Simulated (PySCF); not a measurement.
# LuH3: changing the method, part 2 of 2

PySCF 2.14.0; each run moves one setting of the base script, with the edits that it forces. Earlier steps stand in the parts before.

## (5) Gradient

Edit 3 changes step after the SCF: mp2 → gradient.

Input file input.py:

```python
from pyscf import gto, scf

mol = gto.M(
    atom='Lu 0 0 -0.0048; H 1.9155 0 0.2773; H -0.9578 1.6589 0.2773; H -0.9577 -1.6589 0.2773',
    basis='jorge-dzp',
    charge=0,
    spin=0,
    symmetry=True,
    verbose=4,
)
mf = scf.RHF(mol)
mf.kernel()
mf.nuc_grad_method().kernel()
mf.dip_moment()
print('orbital energies (hartree):', mf.mo_energy[..., max(0, mol.nelec[1]-3):mol.nelec[0]+3].round(4))
```

Command:

```sh
> OMP_NUM_THREADS=1 python input.py
```

Standard output:

```text
PySCF version 2.14.0

[INPUT] verbose = 4
[INPUT] num. atoms = 4
[INPUT] num. electrons = 74
[INPUT] charge = 0
[INPUT] spin (= nelec alpha-beta = 2S) = 0
[INPUT] symmetry True subgroup None
[INPUT] Mole.unit = angstrom
[INPUT] Symbol           X                Y                Z      unit          X                Y                Z       unit  Magmom
[INPUT]  1 Lu     0.000000000000   0.000000000000  -0.004800000000 AA    0.000000000000   0.000000000000  -0.009070685398 Bohr   0.0
[INPUT]  2 H      1.915500000000   0.000000000000   0.277300000000 AA    3.619770391604   0.000000000000   0.524021054342 Bohr   0.0
[INPUT]  3 H     -0.957800000000   1.658900000000   0.277300000000 AA   -1.809979682108   3.134866668041   0.524021054342 Bohr   0.0
[INPUT]  4 H     -0.957700000000  -1.658900000000   0.277300000000 AA   -1.809790709496  -3.134866668041   0.524021054342 Bohr   0.0

nuclear repulsion = 58.6935823313454
point group symmetry = C1
symmetry origin: [0. 0. 0.]
symmetry axis x: [1. 0. 0.]
symmetry axis y: [0. 1. 0.]
symmetry axis z: [0. 0. 1.]
num. orbitals of irrep A = 81
number of shells = 29
number of NR pGTOs = 172
number of NR cGTOs = 81
basis = jorge-dzp
ecp = {}

******** <class 'pyscf.scf.hf.RHF'> ********
method = RHF
initial guess = minao
damping factor = 0
level_shift factor = 0
DIIS = <class 'pyscf.scf.diis.CDIIS'>
diis_start_cycle = 1
diis_space = 8
diis_damp = 0
SCF conv_tol = 1e-09
SCF conv_tol_grad = None
SCF max_cycles = 50
direct_scf = True
direct_scf_tol = 1e-13
Set gradient conv threshold to 3.16228e-05
Initial guess from minao.
init E= -13724.3812701879
  HOMO = -0.586415885110231  LUMO = -0.362492010815672  gap/eV = 6.09328
cycle= 1 E= -13817.3443181098  delta_E=  -93  |g|= 3.67  |ddm|= 4.51
  HOMO = -0.271098428546455  LUMO = 0.0677548512092478  gap/eV = 9.22067
cycle= 2 E= -13817.5827611705  delta_E= -0.238  |g|= 3.73  |ddm|= 5.71
  HOMO = -0.355664079973836  LUMO = 0.042304061851528  gap/eV = 10.82926
cycle= 3 E= -13818.3381741166  delta_E= -0.755  |g|= 0.0952  |ddm|= 1.71
  HOMO = -0.372369118969741  LUMO = 0.0274128342787918  gap/eV = 10.87862
cycle= 4 E= -13818.3411890129  delta_E= -0.00301  |g|= 0.023  |ddm|= 0.182
  HOMO = -0.370802122712286  LUMO = 0.0290168033245557  gap/eV = 10.87963
cycle= 5 E= -13818.3417680894  delta_E= -0.000579  |g|= 0.00614  |ddm|= 0.103
  HOMO = -0.369914286566132  LUMO = 0.0290548000208553  gap/eV = 10.85650
cycle= 6 E= -13818.3418312707  delta_E= -6.32e-05  |g|= 0.00136  |ddm|= 0.0343
  HOMO = -0.369755723697641  LUMO = 0.0290345131161551  gap/eV = 10.85164
cycle= 7 E= -13818.3418325564  delta_E= -1.29e-06  |g|= 0.00037  |ddm|= 0.00313
  HOMO = -0.369719176835296  LUMO = 0.0290262679696092  gap/eV = 10.85042
cycle= 8 E= -13818.3418326958  delta_E= -1.39e-07  |g|= 8.24e-05  |ddm|= 0.00102
  HOMO = -0.369723432199598  LUMO = 0.0290178239718983  gap/eV = 10.85030
cycle= 9 E= -13818.341832704  delta_E= -8.29e-09  |g|= 1.15e-05  |ddm|= 0.000317
  HOMO = -0.369724247438901  LUMO = 0.0290157926859393  gap/eV = 10.85027
cycle= 10 E= -13818.3418327041  delta_E= -1.02e-10  |g|= 1.41e-06  |ddm|= 3.7e-05
  HOMO = -0.369724292664764  LUMO = 0.0290155693433398  gap/eV = 10.85026
Extra cycle  E= -13818.341832704  delta_E= 1.64e-10  |g|= 5.49e-07  |ddm|= 3.54e-06
converged SCF energy = -13818.341832704

******** <class 'pyscf.grad.rhf.Gradients'> for <class 'pyscf.scf.hf.RHF'> ********
unit = Eh/Bohr
--------------- RHF gradients ---------------
         x                y                z
0 Lu     0.0000034349    -0.0000060600     0.0017367034
1 H    -0.0075140685    -0.0000004635    -0.0005792384
2 H     0.0037533621    -0.0065007939    -0.0005782172
3 H     0.0037572715     0.0065073175    -0.0005792478
----------------------------------------------
Dipole moment(X, Y, Z, Debye):  0.00005, -0.00009, -2.81097
orbital energies (hartree): [-0.3993 -0.3697 -0.3697  0.029   0.1128  0.1128]
```

Run time: 19 s. Hardware: 1 thread of Arm Neoverse N1, shared host.

Outcome: E(SCF) = -13818.341833 Eh (no change), 10 cycles, μ = 2.81 D.

## (6) Bhandhlyp (RKS)

Edit 4 changes functional: none (Hartree–Fock) → bhandhlyp; SCF type: RHF → RKS; step after the SCF: mp2 → analyze.

Input file input.py:

```python
from pyscf import gto, dft

mol = gto.M(
    atom='Lu 0 0 -0.0048; H 1.9155 0 0.2773; H -0.9578 1.6589 0.2773; H -0.9577 -1.6589 0.2773',
    basis='jorge-dzp',
    charge=0,
    spin=0,
    symmetry=True,
    verbose=4,
)
mf = dft.RKS(mol, xc='bhandhlyp')
mf.kernel()
mf.analyze()
print('orbital energies (hartree):', mf.mo_energy[..., max(0, mol.nelec[1]-3):mol.nelec[0]+3].round(4))
```

Command:

```sh
> OMP_NUM_THREADS=1 python input.py
```

Standard output:

```text
PySCF version 2.14.0

[INPUT] verbose = 4
[INPUT] num. atoms = 4
[INPUT] num. electrons = 74
[INPUT] charge = 0
[INPUT] spin (= nelec alpha-beta = 2S) = 0
[INPUT] symmetry True subgroup None
[INPUT] Mole.unit = angstrom
[INPUT] Symbol           X                Y                Z      unit          X                Y                Z       unit  Magmom
[INPUT]  1 Lu     0.000000000000   0.000000000000  -0.004800000000 AA    0.000000000000   0.000000000000  -0.009070685398 Bohr   0.0
[INPUT]  2 H      1.915500000000   0.000000000000   0.277300000000 AA    3.619770391604   0.000000000000   0.524021054342 Bohr   0.0
[INPUT]  3 H     -0.957800000000   1.658900000000   0.277300000000 AA   -1.809979682108   3.134866668041   0.524021054342 Bohr   0.0
[INPUT]  4 H     -0.957700000000  -1.658900000000   0.277300000000 AA   -1.809790709496  -3.134866668041   0.524021054342 Bohr   0.0

nuclear repulsion = 58.6935823313454
point group symmetry = C1
symmetry origin: [0. 0. 0.]
symmetry axis x: [1. 0. 0.]
symmetry axis y: [0. 1. 0.]
symmetry axis z: [0. 0. 1.]
num. orbitals of irrep A = 81
number of shells = 29
number of NR pGTOs = 172
number of NR cGTOs = 81
basis = jorge-dzp
ecp = {}

******** <class 'pyscf.dft.rks.RKS'> ********
method = RKS
initial guess = minao
damping factor = 0
level_shift factor = 0
DIIS = <class 'pyscf.scf.diis.CDIIS'>
diis_start_cycle = 1
diis_space = 8
diis_damp = 0
SCF conv_tol = 1e-09
SCF conv_tol_grad = None
SCF max_cycles = 50
direct_scf = True
direct_scf_tol = 1e-13
XC library pyscf.dft.libxc version 7.0.0
    S. Lehtola, C. Steigemann, M. J.T. Oliveira, and M. A.L. Marques.,  SoftwareX 7, 1–5 (2018)
XC functionals = bhandhlyp
    A. D. Becke.,  J. Chem. Phys. 98, 1372 (1993)
    Defined through Gaussian implementation.
radial grids:
    Treutler-Ahlrichs [JCP 102, 346 (1995); DOI:10.1063/1.469408] (M4) radial grids

becke partition: Becke, JCP 88, 2547 (1988); DOI:10.1063/1.454033
pruning grids: <function nwchem_prune>
grids dens level: 3
symmetrized grids: True
atomic radii adjust function: <function treutler_atomic_radii_adjust>
small_rho_cutoff = 0
Set gradient conv threshold to 3.16228e-05
Initial guess from minao.
tot grids = 52568
init E= -13729.7362111617
  HOMO = -0.620468312691384  LUMO = -0.47562846674923  gap/eV = 3.94129
cycle= 1 E= -13821.2043949745  delta_E= -91.5  |g|= 4.21  |ddm|= 4.57
  HOMO = 0.267384774752898  LUMO = 0.271563350575177  gap/eV = 0.11370
cycle= 2 E= -13738.2736794946  delta_E= 82.9  |g|= 21.9  |ddm|= 25.9
  HOMO = -0.341251001956933  LUMO = -0.105064079832207  gap/eV = 6.42697
cycle= 3 E= -13822.3796896844  delta_E= -84.1  |g|= 1.49  |ddm|= 25.6
  HOMO = -0.278566655888188  LUMO = -0.00200245498504614  gap/eV = 7.52570
cycle= 4 E= -13822.5968417755  delta_E= -0.217  |g|= 0.145  |ddm|= 1.95
  HOMO = -0.29890819868416  LUMO = -0.0434225514841344  gap/eV = 6.95212
cycle= 5 E= -13822.6022787235  delta_E= -0.00544  |g|= 0.0184  |ddm|= 0.292
  HOMO = -0.299111438927199  LUMO = -0.0407117638586278  gap/eV = 7.03141
cycle= 6 E= -13822.6023768184  delta_E= -9.81e-05  |g|= 0.00665  |ddm|= 0.0305
  HOMO = -0.299381262489148  LUMO = -0.0412038022126282  gap/eV = 7.02537
cycle= 7 E= -13822.6023865364  delta_E= -9.72e-06  |g|= 0.00214  |ddm|= 0.0128
  HOMO = -0.299642502153489  LUMO = -0.041635129291425  gap/eV = 7.02074
cycle= 8 E= -13822.6023884311  delta_E= -1.89e-06  |g|= 0.000222  |ddm|= 0.00827
  HOMO = -0.299667838589738  LUMO = -0.0416565538034384  gap/eV = 7.02084
cycle= 9 E= -13822.6023884802  delta_E= -4.91e-08  |g|= 5.94e-05  |ddm|= 0.000874
  HOMO = -0.299669049091814  LUMO = -0.0416522947073901  gap/eV = 7.02099
cycle= 10 E= -13822.6023884851  delta_E= -4.88e-09  |g|= 7.87e-06  |ddm|= 0.000228
  HOMO = -0.299669456632055  LUMO = -0.0416528921647945  gap/eV = 7.02099
cycle= 11 E= -13822.6023884852  delta_E= -1.36e-10  |g|= 1.45e-06  |ddm|= 2.58e-05
  HOMO = -0.29966947808374  LUMO = -0.0416530318056019  gap/eV = 7.02099
Extra cycle  E= -13822.6023884852  delta_E= 7.28e-12  |g|= 8.99e-07  |ddm|= 2.79e-06
converged SCF energy = -13822.6023884852
**** SCF Summaries ****
Total Energy =                      -13822.602388485227493
Nuclear Repulsion Energy =              58.693582331345382
One-electron Energy =               -19148.435839426514576
Two-electron Energy =                 5267.139868609941914
Two-electron Coulomb Energy =         5550.945924319473306
DFT Exchange-Correlation Energy =     -283.806055709531165
HOMO-LUMO gap [eV] =                     7.020985119183021
**** MO energy ****
MO #1   energy= -2164.24504276483  occ= 2
MO #2   energy= -352.470664226212  occ= 2
MO #3   energy= -342.423185269263  occ= 2
MO #4   energy= -342.422753813473  occ= 2
MO #5   energy= -342.422753806864  occ= 2
MO #6   energy= -80.1998577587128  occ= 2
MO #7   energy= -72.8124369003432  occ= 2
MO #8   energy= -72.8118356906864  occ= 2
MO #9   energy= -72.8118356347208  occ= 2
MO #10  energy= -61.8696456339784  occ= 2
MO #11  energy= -61.8694030511579  occ= 2
MO #12  energy= -61.8694030277293  occ= 2
MO #13  energy= -61.8689253866828  occ= 2
MO #14  energy= -61.8689253748323  occ= 2
MO #15  energy= -15.2759141599071  occ= 2
MO #16  energy= -12.720198843096   occ= 2
MO #17  energy= -12.7174281349959  occ= 2
MO #18  energy= -12.7174280454659  occ= 2
MO #19  energy= -7.61479332191073  occ= 2
MO #20  energy= -7.61403327572142  occ= 2
MO #21  energy= -7.61403321615805  occ= 2
MO #22  energy= -7.6118312163967   occ= 2
MO #23  energy= -7.61183121041534  occ= 2
MO #24  energy= -1.95193842775681  occ= 2
MO #25  energy= -1.22746284740864  occ= 2
MO #26  energy= -1.21109690434646  occ= 2
MO #27  energy= -1.21109594412078  occ= 2
MO #28  energy= -0.986279661666496 occ= 2
MO #29  energy= -0.985970059462444 occ= 2
MO #30  energy= -0.985969385280898 occ= 2
MO #31  energy= -0.984380178611428 occ= 2
MO #32  energy= -0.984379980797764 occ= 2
MO #33  energy= -0.981548036167018 occ= 2
MO #34  energy= -0.981302376801402 occ= 2
MO #35  energy= -0.328367192922595 occ= 2
MO #36  energy= -0.299674911281075 occ= 2
MO #37  energy= -0.29966947808374  occ= 2
MO #38  energy= -0.0416530318056019 occ= 0
MO #39  energy= 0.0093571360717349 occ= 0
MO #40  energy= 0.00935819568446486 occ= 0
MO #41  energy= 0.0569540255753109 occ= 0
MO #42  energy= 0.0569570555354027 occ= 0
MO #43  energy= 0.0891386537102434 occ= 0
MO #44  energy= 0.178743628256015  occ= 0
MO #45  energy= 0.560993589423434  occ= 0
MO #46  energy= 0.560996424903103  occ= 0
MO #47  energy= 0.618679127494371  occ= 0
MO #48  energy= 0.819530905106987  occ= 0
MO #49  energy= 0.866806759230423  occ= 0
MO #50  energy= 0.86680685608457   occ= 0
MO #51  energy= 1.00983070872711   occ= 0
MO #52  energy= 1.0098319727543    occ= 0
MO #53  energy= 1.09115781447187   occ= 0
MO #54  energy= 1.17192929271833   occ= 0
MO #55  energy= 1.17194951414791   occ= 0
MO #56  energy= 1.27342382509998   occ= 0
MO #57  energy= 1.53503906961878   occ= 0
MO #58  energy= 1.59737030668819   occ= 0
MO #59  energy= 1.64076289269332   occ= 0
MO #60  energy= 1.64076726366987   occ= 0
MO #61  energy= 1.72193236560538   occ= 0
MO #62  energy= 1.72194220746534   occ= 0
MO #63  energy= 1.83311255025797   occ= 0
MO #64  energy= 2.03905265185919   occ= 0
MO #65  energy= 2.03905846891779   occ= 0
MO #66  energy= 2.76481911918923   occ= 0
MO #67  energy= 2.77193659978274   occ= 0
MO #68  energy= 2.7719377785501    occ= 0
MO #69  energy= 2.78980892950093   occ= 0
MO #70  energy= 2.82139437215519   occ= 0
MO #71  energy= 2.82140714971041   occ= 0
MO #72  energy= 2.91130722309743   occ= 0
MO #73  energy= 18.32798027397     occ= 0
MO #74  energy= 18.3281624386838   occ= 0
MO #75  energy= 18.3281626012204   occ= 0
MO #76  energy= 18.3287450209415   occ= 0
MO #77  energy= 18.3287450685978   occ= 0
MO #78  energy= 18.3298005200738   occ= 0
MO #79  energy= 18.3299116307655   occ= 0
MO #80  energy= 18.3318717135248   occ= 0
MO #81  energy= 18.3318718400906   occ= 0
 ** Mulliken pop on meta-lowdin orthogonal AOs  **
 ** Mulliken pop  **
pop of  0 Lu 1s           1.99997
pop of  0 Lu 2s           1.99975
pop of  0 Lu 3s           1.99900
pop of  0 Lu 4s           1.99274
pop of  0 Lu 5s           1.96447
pop of  0 Lu 6s           0.63050
pop of  0 Lu 7s           0.01391
pop of  0 Lu 8s           0.01970
pop of  0 Lu 2px          1.99998
pop of  0 Lu 2py          1.99998
pop of  0 Lu 2pz          1.99997
pop of  0 Lu 3px          1.99972
pop of  0 Lu 3py          1.99972
pop of  0 Lu 3pz          1.99971
pop of  0 Lu 4px          1.99818
pop of  0 Lu 4py          1.99818
pop of  0 Lu 4pz          1.99791
pop of  0 Lu 5px          1.98985
pop of  0 Lu 5py          1.98985
pop of  0 Lu 5pz          1.98975
pop of  0 Lu 6px          0.01096
pop of  0 Lu 6py          0.01096
pop of  0 Lu 6pz          0.01214
pop of  0 Lu 3dxy         2.00000
pop of  0 Lu 3dyz         2.00000
pop of  0 Lu 3dz^2        2.00000
pop of  0 Lu 3dxz         2.00000
pop of  0 Lu 3dx2-y2      2.00000
pop of  0 Lu 4dxy         1.99988
pop of  0 Lu 4dyz         1.99989
pop of  0 Lu 4dz^2        1.99987
pop of  0 Lu 4dxz         1.99989
pop of  0 Lu 4dx2-y2      1.99988
pop of  0 Lu 5dxy         0.43188
pop of  0 Lu 5dyz         0.04042
pop of  0 Lu 5dz^2        0.17364
pop of  0 Lu 5dxz         0.04042
pop of  0 Lu 5dx2-y2      0.43190
pop of  0 Lu 6dxy         0.00352
pop of  0 Lu 6dyz         0.00051
pop of  0 Lu 6dz^2        0.00139
pop of  0 Lu 6dxz         0.00051
pop of  0 Lu 6dx2-y2      0.00352
pop of  0 Lu 4f-3         1.99263
pop of  0 Lu 4f-2         1.99288
pop of  0 Lu 4f-1         1.99298
pop of  0 Lu 4f+0         1.99306
pop of  0 Lu 4f+1         1.99298
pop of  0 Lu 4f+2         1.99288
pop of  0 Lu 4f+3         1.99229
pop of  0 Lu 5f-3         0.00732
pop of  0 Lu 5f-2         0.00707
pop of  0 Lu 5f-1         0.00696
pop of  0 Lu 5f+0         0.00691
pop of  0 Lu 5f+1         0.00696
pop of  0 Lu 5f+2         0.00707
pop of  0 Lu 5f+3         0.00733
pop of  0 Lu 5g-4         0.00000
pop of  0 Lu 5g-3         0.00000
pop of  0 Lu 5g-2         0.00000
pop of  0 Lu 5g-1         0.00000
pop of  0 Lu 5g+0         0.00000
pop of  0 Lu 5g+1         0.00000
pop of  0 Lu 5g+2         0.00000
pop of  0 Lu 5g+3         0.00000
pop of  0 Lu 5g+4         0.00000
pop of  1 H 1s            1.39196
pop of  1 H 2s            0.02535
pop of  1 H 2px           0.00144
pop of  1 H 2py           0.00007
pop of  1 H 2pz           0.00008
pop of  2 H 1s            1.39197
pop of  2 H 2s            0.02535
pop of  2 H 2px           0.00041
pop of  2 H 2py           0.00110
pop of  2 H 2pz           0.00008
pop of  3 H 1s            1.39196
pop of  3 H 2s            0.02535
pop of  3 H 2px           0.00041
pop of  3 H 2py           0.00110
pop of  3 H 2pz           0.00008
 ** Mulliken atomic charges  **
charge of    0Lu =      1.25673
charge of    1H =     -0.41890
charge of    2H =     -0.41892
charge of    3H =     -0.41891
Dipole moment(X, Y, Z, Debye):  0.00005, -0.00008, -2.61822
orbital energies (hartree): [-0.3284 -0.2997 -0.2997 -0.0417  0.0094  0.0094]
```

It took 9.2 s on 1 thread of Arm Neoverse N1, shared host.

Result: E(SCF) = -13822.602388 Eh, 11 cycles, μ = 2.62 D.

## (7) Side by side

The summary covers parts 1 to 2.

```tsv
run	E(SCF) (hartree)	from base (eV)	cycles	gap (eV)	SCF dipole (D)	after the SCF
base	-13818.341833	0	10	10.85	2.81	MP2 correlation -19.848 eV, core frozen
0.5*hf+0.5*b88,lyp (RKS)	-13822.602388	not comparable	11	7.02	2.62	n/a
UHF	-13818.341833	0.0000	11	10.85	2.81	MP2 correlation -19.848 eV, core frozen
gradient	-13818.341833	0.0000	10	10.85	2.81	n/a
bhandhlyp (RKS)	-13822.602388	not comparable	11	7.02	2.62	n/a
```

Wall time on 1 thread of Arm Neoverse N1, shared host, start-up included: base 4 s; 0.5*hf+0.5*b88,lyp (RKS) 9.2 s; UHF 4.8 s; gradient 19 s; bhandhlyp (RKS) 9.2 s.

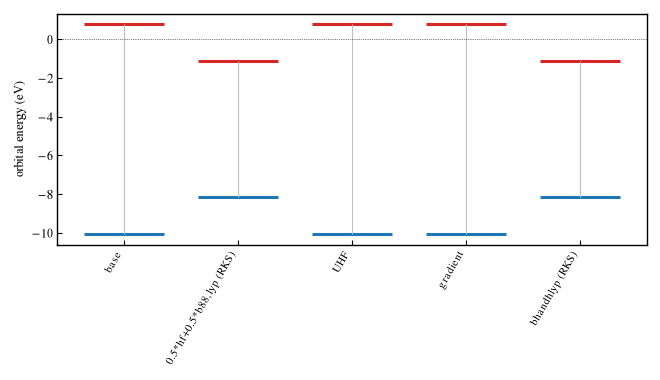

Frontier levels by run: filled blue, empty red.

What this shows: With UHF the SCF ends at the base energy. A lower total energy from another functional means nothing by itself. The dearest run is “gradient”, at 19 s against 4 s.
